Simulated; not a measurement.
## Single-point calculation, with input and output: Ti2Al6H

Ti2Al6H (slab, 9 atoms in the cell), computed with DFT PBE+D3(BJ), scalar-relativistic, plane waves, PAW, PAW set soft_1, no spin polarisation.

The structure derives from a Materials Project entry. Figures and captions count atoms from 1; the log counts them from 0 in places.

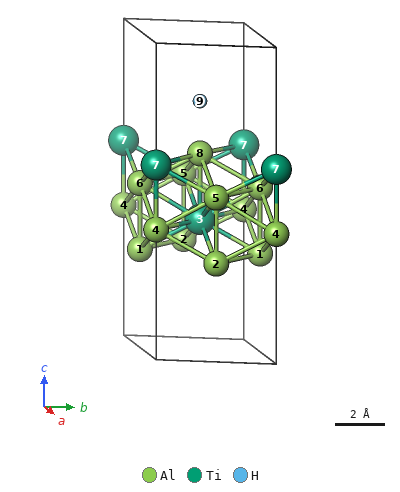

Figure 1. The input geometry (ball-and-stick view of the cell of the calculation, with the vacuum cut short, seen slightly off an axis; atoms are numbered from 1 in the order of the input).

## Input
```yaml
crystal:
  lattice:
    - [5.0241861184, 0.0, 0.0]
    - [2.1588814492, 4.5367033229, 0.0]
    - [0.0, 0.0, 21.118711459]
  atoms:
    - { symbol: Al, position: [0.5, 0.0, 0.1894054951] }
    - { symbol: Al, position: [0.0, 0.5, 0.1894054951] }
    - { symbol: Ti, position: [0.5, 0.5, 0.2529248171] }
    - { symbol: Al, position: [0.0, 0.0, 0.2529248171] }
    - { symbol: Al, position: [0.0, 0.5, 0.3208670637] }
    - { symbol: Al, position: [0.5, 0.0, 0.3208670637] }
    - { symbol: Ti, position: [0.0, 0.0, 0.3814982025] }
    - { symbol: Al, position: [0.5, 0.5, 0.3844321409] }
    - { symbol: H, position: [0.5, 0.5, 0.4886051632] }
basis:
  ecutwfc: 420
kpoints:
  mp_grid: { grid: [6, 6, 1] }
hamiltonian:
  xc: pbe
  pseudopotentials: { kind: paw, paw: { folder: soft_1 } }
  dispersion: d3bj
scf:
  occupations: { method: gaussian, width: 0.1 }
output:
  forces: true
  eigenvalues: true
  write_density: true
  write_potential: true
  elf: true
  volumetric_format: npy
efield:
  axis: 3
  dipole_correction: true
  ramp_width: 0.04
```

Machine: 1 thread of Arm Neoverse V2, 24 GiB of memory available, shared host.

Run as:
```bash
dft run input.yaml --threads 1 --pin off --max-ram 3072MiB --backend cpu --events-out ev --progress --plain --runs-dir out
```

## Log
```
Engine: dft, aarch64-unknown-linux-gnu
Pseudopotentials: kind: paw
Pseudopotential: Al, paw, valence charge 3, recommended cutoff 420 eV (normal), [file]
Pseudopotential: Ti, paw, valence charge 12, recommended cutoff 420 eV (normal), [file]
Pseudopotential: H, paw, valence charge 1, recommended cutoff 420 eV (normal), [file]
Functional definition: PBE
  parameter kappa = 0.804
  parameter beta = 0.06672455060314922
  exchange = pbe_x(kappa = kappa, mu = beta*pi^2/3)
  correlation = pbe_c(beta = beta)
Crystal: 9 atoms, lattice volume = 481.364 Å³
Basis set: ecut = 420 eV, 9393 PW (Γ), exchange–correlation on 72×72×288 points (8 copies of the dense FFT grid, shifted against one another)
Bands: 31, of which v1, the nominal top of the filled ones, is band 22 counted from 1 (21 counted from 0)
Symmetry: 4 space group operations
Space group: Cmm2 (ITA 35), of the structure as read, at distance tolerance 7.8e-5 Å
k-points: 13 of 36
Non-local potential: Al, projectors of the file, l = 0: 2, l = 1: 2, l = 2: 1
Non-local potential: Ti, projectors of the file, l = 0: 3, l = 1: 2, l = 2: 3, l = 3: 1
Non-local potential: H, projectors of the file, l = 0: 2, l = 1: 1
PAW form: soft (Blöchl's): semilocal exchange-correlation on the pseudo side does not see the compensation charge
PAW one-centre angular grid: Al, 110 points (default); XC on 64 Gauss nodes
PAW one-centre angular grid: Ti, 590 points (default); XC on 64 Gauss nodes
PAW one-centre angular grid: H, 110 points (default); XC on 64 Gauss nodes
Initial density: superposition of atomic densities (neutral atoms: chi_scale 0, normalization atom)
Initial wavefunctions: pseudopotential atomic-orbital guess
Functional: x = pbe(κ = 0.804, μ = 0.2195149727645171), c = pbe(β = 0.06672455060314922)
SCF iter   1: F=—  HF=-8242.741643 eV  |F-HF|=—  |Δ(HF+E_count)|=         —  Δρ=2.92e-2  dr2=2.33e1  ethr=3.10e-3  p=-0.000 e·Å  D=-2.54e-7 V/Å  ΔV_dip=0.00 eV  dr2_dipole=1.76e-1  V_vac-E_F(+/−)=7.36/7.36 eV  ⟨swp⟩=8.8  Hψ=2264  notcnv=0
efield: sawtooth ramp at fractional position 0.8190 (placed from the atoms, in the widest stretch of the axis that holds none; the zero of the levels goes with the place), width 0.0400; the density the first Hamiltonian is built on has a dipole p = -0.000 e·Å; the dipole correction subtracts the counter field D = -2.54e-7 V/Å, which shifts the + side's vacuum level by +0.00 eV against the − side's; the planar-averaged density in the ramp window peaks in size at 4.3e-7 e/Å³
preconditioner: auto → LDOS  [metal: Δε(μ)=0.048 eV  Ē_g=4.850 eV  σ=0.100 eV  W_gap=0.26  n_scr=54 (ndim 8)  ℏωp=8.8 eV  f_vac=0.553  D(μ)=4.53/eV (n_scr^D=8)  β→1.0]
SCF iter   2: F=—  HF=-8240.918185 eV  |F-HF|=—  |Δ(HF+E_count)|=    1.82e0  Δρ=2.72e-2  dr2=1.84e1  ethr=3.10e-3  p=-0.220 e·Å  D=-8.26e-2 V/Å  ΔV_dip=1.74 eV  dr2_dipole=5.75e-2  V_vac-E_F(+/−)=3.90/2.15 eV  ⟨swp⟩=5.0  Hψ=1126  notcnv=0  defer=29
SCF iter   3: F=—  HF=-8239.364136 eV  |F-HF|=—  |Δ(HF+E_count)|=    1.55e0  Δρ=7.19e-3  dr2=1.32e0  ethr=3.10e-3  p=-0.066 e·Å  D=-2.47e-2 V/Å  ΔV_dip=0.52 eV  dr2_dipole=1.11e-1  V_vac-E_F(+/−)=5.23/4.71 eV  ⟨swp⟩=4.7  Hψ=1053  notcnv=0  defer=35
SCF iter   4: F=—  HF=-8239.262527 eV  |F-HF|=—  |Δ(HF+E_count)|=   1.02e-1  Δρ=1.89e-3  dr2=7.91e-2  ethr=3.07e-3  p=-0.065 e·Å  D=-2.45e-2 V/Å  ΔV_dip=0.52 eV  dr2_dipole=1.14e-3  V_vac-E_F(+/−)=4.81/4.29 eV  ⟨swp⟩=2.0  Hψ=437  notcnv=0  defer=35
SCF iter   5: F=—  HF=-8239.265121 eV  |F-HF|=—  |Δ(HF+E_count)|=   2.59e-3  Δρ=6.06e-4  dr2=5.13e-3  ethr=1.84e-4  p=-0.073 e·Å  D=-2.73e-2 V/Å  ΔV_dip=0.58 eV  dr2_dipole=1.34e-6  V_vac-E_F(+/−)=4.69/4.11 eV  ⟨swp⟩=2.0  Hψ=581  notcnv=0  defer=35
SCF iter   6: F=—  HF=-8239.265038 eV  |F-HF|=—  |Δ(HF+E_count)|=   8.30e-5  Δρ=2.38e-4  dr2=7.26e-4  ethr=1.19e-5  p=-0.072 e·Å  D=-2.70e-2 V/Å  ΔV_dip=0.57 eV  dr2_dipole=7.15e-6  V_vac-E_F(+/−)=4.70/4.13 eV  ⟨swp⟩=2.2  Hψ=558  notcnv=0  defer=35
SCF iter   7: F=—  HF=-8239.265088 eV  |F-HF|=—  |Δ(HF+E_count)|=   5.02e-5  Δρ=5.03e-5  dr2=1.99e-5  ethr=1.69e-6  p=-0.071 e·Å  D=-2.65e-2 V/Å  ΔV_dip=0.56 eV  dr2_dipole=2.99e-6  V_vac-E_F(+/−)=4.71/4.15 eV  ⟨swp⟩=2.1  Hψ=464  notcnv=0  defer=35
SCF iter   8: F=—  HF=-8239.265220 eV  |F-HF|=—  |Δ(HF+E_count)|=   1.32e-4  Δρ=1.94e-5  dr2=3.15e-6  ethr=4.64e-8  p=-0.070 e·Å  D=-2.63e-2 V/Å  ΔV_dip=0.56 eV  dr2_dipole=1.24e-7  V_vac-E_F(+/−)=4.71/4.15 eV  ⟨swp⟩=2.2  Hψ=666  notcnv=0  defer=35
SCF iter   9: F=—  HF=-8239.265222 eV  |F-HF|=—  |Δ(HF+E_count)|=   1.49e-6  Δρ=7.50e-6  dr2=6.42e-7  ethr=7.33e-9  p=-0.070 e·Å  D=-2.62e-2 V/Å  ΔV_dip=0.55 eV  dr2_dipole=2.32e-8  V_vac-E_F(+/−)=4.71/4.15 eV  ⟨swp⟩=2.6  Hψ=668  notcnv=0  defer=35
SCF iter  10: F=-8239.265222 eV  HF=-8239.265222 eV  |F-HF|=3.25e-8  |Δ(HF+E_count)|=   1.52e-7  Δρ=1.49e-6  dr2=1.68e-8  ethr=2.33e-10  p=-0.070 e·Å  D=-2.62e-2 V/Å  ΔV_dip=0.55 eV  dr2_dipole=1.40e-10  V_vac-E_F(+/−)=4.71/4.15 eV  ⟨swp⟩=22.5  Hψ=3786  notcnv=0
SCF 1 converged in 10 iterations: F = -8239.265222 eV  dr2 = 1.68e-8
  greatest PAW one-centre occupation: 0.999 electrons in one spin orbital (limit 2), on the Ti atom at site 2 (counted from 0), in its partial waves of l = 0
```

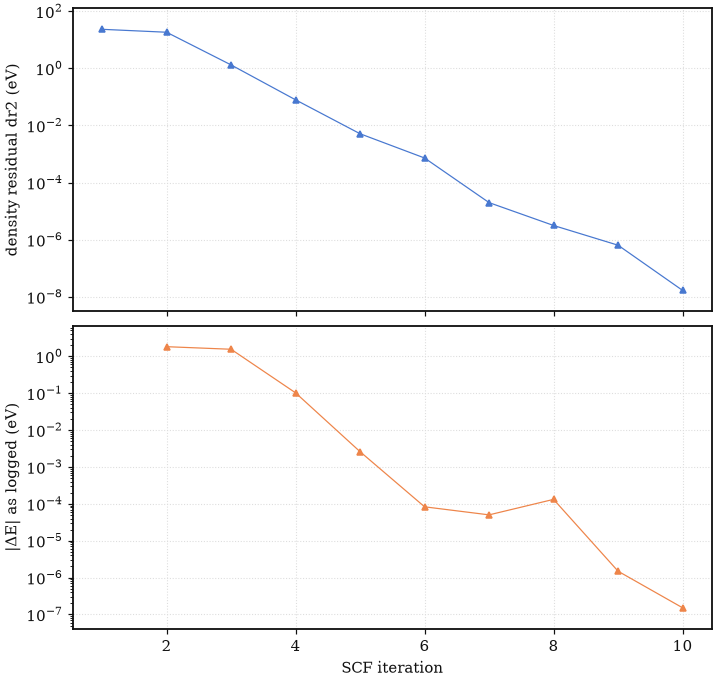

Figure 2. Convergence of the self-consistent field: density residual dr2 and size of the energy change against the SCF iteration. The residual falls at every step.

```
WARN: The output density's exchange-correlation potential varies sharply where the density is thin. Do not read a vacuum level from v_tot or v_xc, or from such a field of the output density. On a cell that repeats whose density bears no net charge and no dipole along the vacuum's axis use v_es (v_loc + v_h of the components); under efield.dipole_correction with no amplitude use v_es + v_field, which holds any external_charges[].barrier, or the levels of the report's work_function block, which leave it out; under a non-zero efield.amplitude the vacuum is tilted and has no level; on a cell that repeats and bears such a dipole with no correction it is tilted too, and efield.dipole_correction with no amplitude gives each side of its ramp a level where efield: is served; in a cell that repeats whose density bears a net charge (total_charge, or a fill off its count) it is curved and has none; of a slab under crystal.periodic whose density bears no net charge use v_es, which has a level on each side, short of where the two are joined; of another it falls or rises all the way out and has none; of a slab beside external_charges read slab_vacuum_level instead, which it has where they leave it neutral. The grid or the basis barely resolves most such structure, and the values can differ between equally converged runs; as a rule a tighter scf.convergence.dr2_threshold does not remove it. Where the density itself ripples (under the LDA too) a higher basis.ecutwfc lessens it. The files hold the spikes' plane waves up to the density's cutoff. Files: v_tot_of_output_density and the like, and their columns of v_z.tsv (output.write_potential); v_xc_of_output_density and the like, and their columns of v_comp_z.tsv (output.write_potential_components). Measured: with its Gaussian average of σ = 0.25 Å subtracted twice, the exchange-correlation potential is over 0.1 eV at 467 of the grid points where the equally averaged density (valence and model cores) is under 1e-3 e/Å³, and 0.398 eV at the most among them, at an averaged density of 9.9e-4 e/Å³. The input density's (outcome.potential() and, of a run that writes arrays, v_tot and v_xc) is over 0.1 eV, so measured, at 482 points of its own thin density, 0.398 eV at the most. See output.write_potential in the manual, Limitations
SCF converged after 10 iterations
Free energy (F): -8239.265222 eV
Harris-Foulkes:  -8239.265222 eV  (|F-HF|=3.25e-8)
Internal energy: -8239.227240 eV  (E = F + TS)
E sigma→0 (E₀):  -8239.246231 eV
Entropy (-TS):   -0.037982 eV (-4.220 meV/atom)
Fermi energy:    -0.603157 eV
Dipole field:    D = -0.026249 V/Å  (p = -0.069828 e·Å, saw-weighted, corrected)
Work function:   Φ+ = 4.7054 eV   Φ− = 4.1510 eV
Levels:          The Fermi level and band energies are counted from a zero that moves with the ramp; work functions are not
--- Per-component energies (eV) ---
  E_band       = -730.406038
  E_kinetic    = 700.467983
  E_local      = -16339.762466  (includes V_loc(G=0)·N_el)
  E_nonlocal   = 185.481608
  E_hartree    = 7780.909770
  E_xc         = -460.300744
  E_vxc        = -467.864177  (∫ρ·V_xc dr)
  E_paw        = -4902.203320  (= ΣΔE_a)
  E_vpaw       = -369.712131  (= ΣTr[D̂ρ^β])
  E_aug_tail   = -0.000911  (compensation charges beyond the density's cutoff)
  E_efield     = 0.000916  (sawtooth field / dipole correction)
  E_vefield    = -0.830716  (∫n·V_field dr)
  E_ewald      = 4798.229271
  E_disp       = -2.049347  (pairwise vdW)
  E_smearing   = -0.037982  (= −TS)
  E_closure    = -0.000000  (closes the sum)
  Σ components = -8239.265222   (vs F -8239.265222, Δ=0.00e0)
--- Forces (eV/Å), atoms counted from 1 ---
  atom   1  Al     0.00000000     0.00000000     0.59479648
  atom   2  Al     0.00000000     0.00000000     0.59479648
  atom   3  Ti     0.00000000    -0.00000000    -0.08337442
  atom   4  Al    -0.00000000    -0.00000000    -0.47107806
  atom   5  Al     0.00000000    -0.00000000    -0.00470474
  atom   6  Al     0.00000000     0.00000000    -0.00470474
  atom   7  Ti     0.00000000     0.00000000     0.28788643
  atom   8  Al     0.00000000     0.00000000     1.06854100
  atom   9  H      0.00000000    -0.00000000    -1.98210861
  max |Σ_I F_I| component: 4.98e-5 eV/Å
--- Band table (eV; the first three rows and the last of 13) ---
  k-point 0: bands = ["-57.5561", "-57.1498", "-34.0301", "-33.8266", "-33.7013", "-33.5676", "-33.3893", "-33.3648", "-9.6834", "-7.4590", "-4.8516", "-3.9153", "-3.6128", "-3.2568", "-2.6920", "-2.6150", "-2.4087", "-1.7394", "-1.7392", "-1.7120", "-1.0603", "-0.8942", "-0.7665", "0.0066", "0.2693", "1.0819", "1.2172", "1.2231", "1.4650", "1.6098", "1.9997"]
  k-point 1: bands = ["-57.5561", "-57.1498", "-34.0301", "-33.8267", "-33.7016", "-33.5675", "-33.3897", "-33.3650", "-9.4827", "-7.2825", "-5.2510", "-4.7238", "-3.5733", "-3.3670", "-2.8729", "-2.7028", "-2.2413", "-1.8370", "-1.3699", "-1.2842", "-1.0890", "-0.9339", "-0.6344", "-0.1793", "0.5095", "0.8515", "1.0621", "1.1122", "1.4827", "1.6213", "2.2698"]
  k-point 2: bands = ["-57.5560", "-57.1498", "-34.0300", "-33.8270", "-33.7024", "-33.5673", "-33.3903", "-33.3653", "-8.8936", "-6.9388", "-6.4593", "-4.9079", "-4.1108", "-3.7421", "-3.4578", "-2.6803", "-2.1245", "-1.7141", "-1.2680", "-1.1611", "-0.7895", "-0.6569", "-0.1465", "-0.0894", "0.3720", "0.7591", "0.8644", "1.0491", "1.4675", "1.8074", "2.2376"]
  k-point 12: bands = ["-57.5560", "-57.1498", "-34.0299", "-33.8277", "-33.7017", "-33.5674", "-33.3899", "-33.3663", "-8.1037", "-7.2592", "-6.0112", "-5.9973", "-4.6586", "-3.7529", "-3.1548", "-2.6864", "-2.5079", "-2.4050", "-1.0851", "-0.9721", "-0.5424", "-0.3907", "-0.1020", "-0.0493", "0.1426", "0.2067", "0.6827", "0.8165", "1.7344", "1.8998", "2.6444"]
```

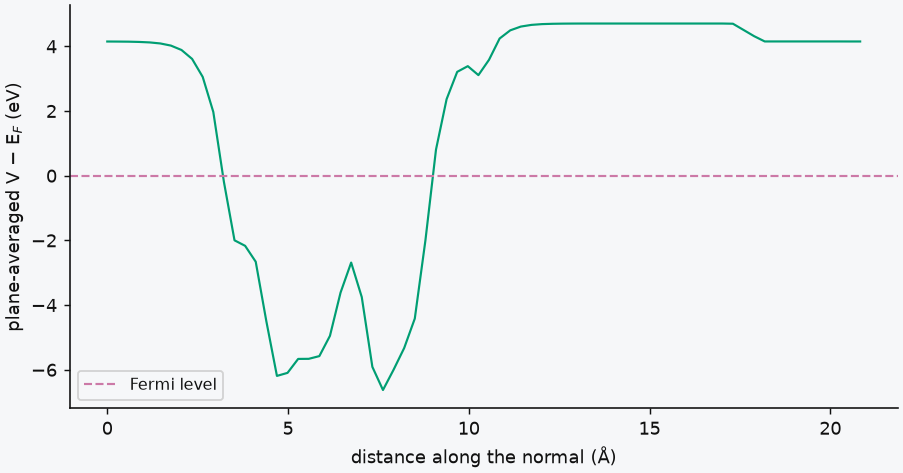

Figure 3. Plane average of the electrostatic potential energy of an electron across the cell, from the Fermi level. The vacuum level lies 4.71 eV above the Fermi level on the upper side and 4.15 eV on the lower.

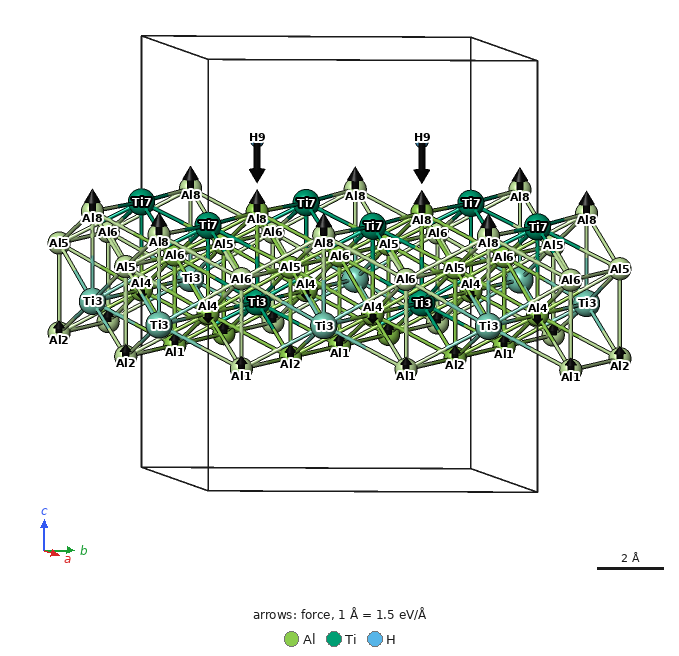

Figure 4. Forces on the atoms as black arrows (ball-and-stick view of the 1 × 2 repeat of the cell, with the vacuum cut short, seen slightly off an axis; neighbours outside the cell are drawn fainter; atoms are numbered from 1 in the order of the input); the smallest are left out. The largest act on H9 (1.98 eV/Å); Al8 (1.07 eV/Å); Al1, Al2 (0.59 eV/Å). The geometry is not a stationary point of this energy.

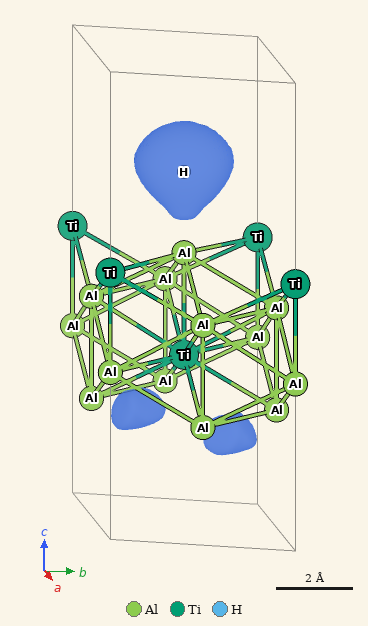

Figure 5. Isosurface of the ELF at 0.85 (blue), seen slightly off an axis. Core shells and regions of very low density are left out. Sticks mark near contacts. Counts are for one cell; the picture repeats the cell along the surface. Along the contacts the grid gives the following. Al–Al (2.68 Å): the ELF peaks at about 0.85 between the atoms (a shared electron pair). The fields are those of the smooth PAW valence density.

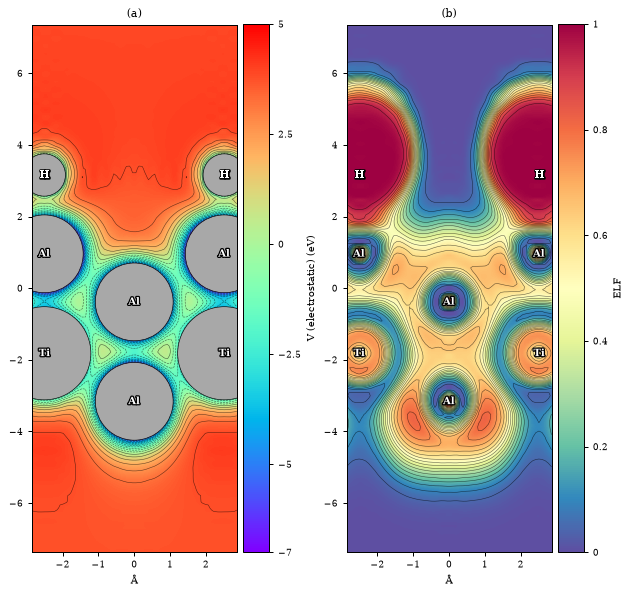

Figure 6. (a) electrostatic potential energy of an electron; (b) ELF on the (100) plane of the calculation cell, a cut from vacuum to vacuum. Grey discs, where drawn, cover atomic cores. Al–Al (2.78 Å): the ELF peaks at about 0.65 between the atoms. Ti–Al (2.78 Å): the ELF is about 0.30 at the midpoint; no shared electron pair. Ti–Al (2.85 Å): the ELF is about 0.40 at the midpoint (no localised pair between them). Al–Al (2.85 Å): the ELF peaks at about 0.70 between the atoms. The strong features right at Ti lie inside the PAW spheres (semicore, d or f shells) and say nothing about bonding.

## Results in brief

- outcome: converged
- electrons treated: 43
- free energy: −8239.2652 eV
- work function, top face: 4.71 eV
- work function, bottom face: 4.15 eV
- Fermi energy: −0.603 eV
- gap on the k-point mesh: none (metallic)
- work function (upper face): 4.71 eV
- largest force (length of the vector): 1.982 eV/Å
- wall time: 30 s
- peak memory: 0.57 GiB

The program warns: the exchange-correlation potential is rough where the density is thin.
